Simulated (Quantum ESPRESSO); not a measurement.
# How biaxial strain moves the moments of Co3Sn2S2, part 2 of 2

Wanted: the trend of the moments of Co3Sn2S2 with biaxial strain.

Quantum ESPRESSO 7.5; PBE; plane waves with GBRV 1.5 PBE potentials, no spin-orbit coupling.

So far, absolute magnetization (μB): step 2 (biaxial 0.96, ferro +++) 0.978; step 3 (biaxial 0.96, ferri ++-) 0.977.

## Step 5: Biaxial 1.04, ferro +++

The input, pw.in:

```
&CONTROL
  calculation = 'scf'
  prefix = 'pwscf'
  outdir = './tmp'
  pseudo_dir = './pseudo'
  disk_io = 'nowf'
  tprnfor = .true.
  tstress = .true.
/
&SYSTEM
  ibrav = 0
  nat = 7
  ntyp = 3
  ecutwfc = 40
  ecutrho = 280
  nbnd = 61
  occupations = 'smearing'
  smearing = 'fd'
  degauss = 0.00367493
  nspin = 2
  starting_magnetization(1) = 0.1176
  starting_magnetization(2) = 0
  starting_magnetization(3) = 0
/
&ELECTRONS
  conv_thr = 1.4d-08
  electron_maxstep = 150
  mixing_beta = 0.3
/
ATOMIC_SPECIES
Co     58.9332 co_pbe_v1.2.uspp.F.UPF
Sn    118.7100 sn_pbe_v1.4.uspp.F.UPF
S      32.0600 s_pbe_v1.4.uspp.F.UPF
CELL_PARAMETERS angstrom
   2.7858428000    1.6084070905    4.3758000000
  -2.7858428000    1.6084070905    4.3758000000
   0.0000000000   -3.2168141810    4.3758000000
ATOMIC_POSITIONS crystal
Co      0.0000000000    0.0000000000    0.5000000000
Co      0.5000000000    0.0000000000    0.0000000000
Co      0.0000000000    0.5000000000    0.0000000000
Sn      0.5000000000    0.5000000000    0.5000000000
Sn      0.0000000000    0.0000000000    0.0000000000
S       0.2830000000    0.2830000000    0.2830000000
S       0.7170000000    0.7170000000    0.7170000000
K_POINTS automatic
6 6 6 0 0 0
```

The run is started by

```console
$ OMP_NUM_THREADS=1 mpirun -n 4 pw.x -nk 4 -in pw.in > pw.out
```

Log:

```text
     [... lines left out ...]
Program PWSCF v.7.5 starts
     [... lines left out ...]
     number of atoms/cell      =            7
     [... lines left out ...]
     number of electrons       =        91.00
     number of Kohn-Sham states=           61
     kinetic-energy cutoff     =      40.0000  Ry
     charge density cutoff     =     280.0000  Ry
     scf convergence threshold =      1.4E-08
     [... lines left out ...]
     12 Sym. Ops., with inversion, found
     [... lines left out ...]
     number of k points=    32  Fermi-Dirac smearing, width (Ry)=  0.0037
     [... lines left out ...]
     iteration # 17     ecut=    40.00 Ry     beta= 0.30
     [... lines left out ...]
     Magnetic moment per site  (integrated on atomic sphere of radius R)
     atom   1 (R=0.168)  charge= 15.0016  magn=  0.3738
     atom   2 (R=0.168)  charge= 15.0016  magn=  0.3738
     atom   3 (R=0.168)  charge= 15.0016  magn=  0.3738
     atom   4 (R=0.206)  charge= 11.4020  magn= -0.0076
     atom   5 (R=0.206)  charge= 11.4178  magn= -0.0176
     atom   6 (R=0.168)  charge=  3.5687  magn=  0.0004
     atom   7 (R=0.168)  charge=  3.5687  magn=  0.0004
     [... lines left out ...]
     the Fermi energy is    12.5634 ev
!    total energy              =   -1262.28941215 Ry
     estimated scf accuracy    <          7.8E-09 Ry
     smearing contrib. (-TS)   =      -0.00187249 Ry
     [... lines left out ...]
     total magnetization       =     0.99 Bohr mag/cell
     absolute magnetization    =     1.36 Bohr mag/cell
     convergence has been achieved in  17 iterations
     [... lines left out ...]
     Total force =     0.062519     Total SCF correction =     0.000031
     [... lines left out ...]
          total   stress  (Ry/bohr**3)                   (kbar)     P=      -73.44
     [... lines left out ...]
```

Wall time 3.3 min (4 MPI ranks of Intel Xeon at 2.70GHz, shared host); peak memory 0.8 GiB; 13 min of CPU time.

Numbers from this step:

* smearing term TS: 0.02548 eV
* pressure: -7.344 GPa
* magnetization: 0.989 μB
* absolute magnetization: 1.356 μB
* final state: ferromagnetic
* largest moment: 0.3738 μB

## Step 6: All points

The runs not shown differ from these in the moved quantity alone.

States, by row:

```csv
biaxial,ferro +++,ferri ++-,no spin polarisation
0.96,ferromagnetic,ferromagnetic,non-magnetic
0.98,ferromagnetic,ferromagnetic,non-magnetic
1,ferromagnetic,ferromagnetic,non-magnetic
1.02,ferromagnetic,ferromagnetic,non-magnetic
1.04,ferromagnetic,ferromagnetic,non-magnetic
```

Largest site moment, ferro +++ = ferri ++- against biaxial:

```
biaxial (factor)  largest site moment, ferro +++ = ferri ++- (μB)
          0.9600                                            0.268
          0.9800                                            0.311
          1.0000                                            0.339
          1.0200                                            0.358
          1.0400                                            0.374
```

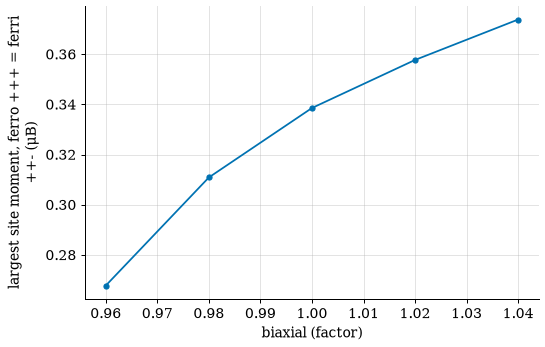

Largest site moment, ferro +++ = ferri ++- against biaxial.

Energy less that of the parallel start against biaxial; values in meV a seeded atom:

```
biaxial (factor)  ferri ++-  no spin polarisation
          0.9600     1.2e-6                  2.67
          0.9800    -1.8e-5                  5.09
          1.0000     1.8e-5                  7.63
          1.0200     1.6e-5                  10.1
          1.0400     1.3e-5                  12.4
```

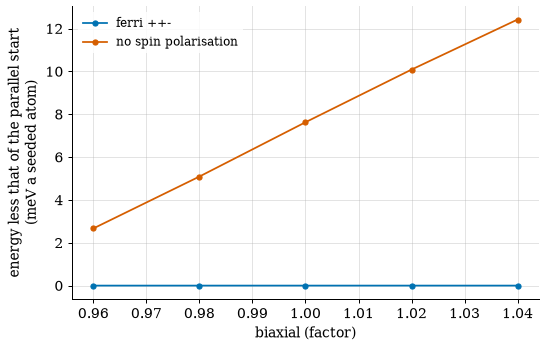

Energy less that of the parallel start against biaxial.

The energy over the lowest by biaxial; values in meV an atom:

```
biaxial (factor)  ferro +++  ferri ++-  no spin polarisation
          0.9600       57.9       57.9                  59.0
          0.9800       15.5       15.5                  17.7
          1.0000          0          0                  3.27
          1.0200       6.85       6.85                  11.2
          1.0400       32.0       32.0                  37.3
```

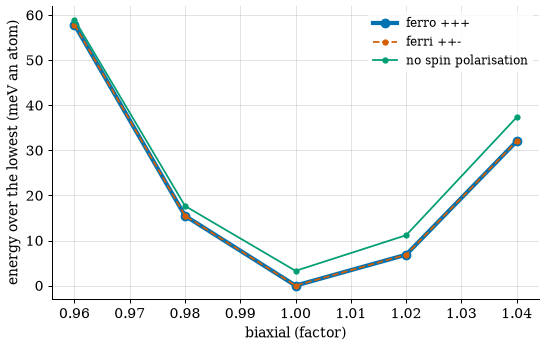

Energy over the lowest against biaxial.

## Step 7: Outcome

```yaml
moment_parallel_start: 0.268 to 0.374 μB
states_met_from_these_starts: ferromagnetic
```

The moment of the parallel start goes from 0.268 μB at 0.96 to 0.374 μB at 1.04. The net moment of the cell goes from 0.785 to 0.989 μB. The radius of the spheres follows the nearest distance, so part of the change of the site moments is the spheres'. Some or all runs of the second start lost their moments or typed signs, and their energies are those of the state reached. The largest moment of the start ferri ++- lies between 0.268 and 0.374 μB. No Hubbard term acts here. In such compounds local and semilocal functionals without one often delocalise the d electrons, and can shrink or lose moments and miss the size, sign and order of the couplings.

[Logs and program files are shortened in this print: banners, set-up blocks, solver, clock and traceback lines can be left out without a mark of their own.]

[Logs are printed without paths, hosts, clocks, repeated set-up lines and the standing remarks that a program may print on its own settings, such as how far it seeks lower states.]

[Hosts, paths, dates, database ids (printed as entryN), source tags and the programs' standing remarks are cut or masked in the printed files.]

[Where a cell is said to come from a database of computed structures, the database is the Materials Project.]
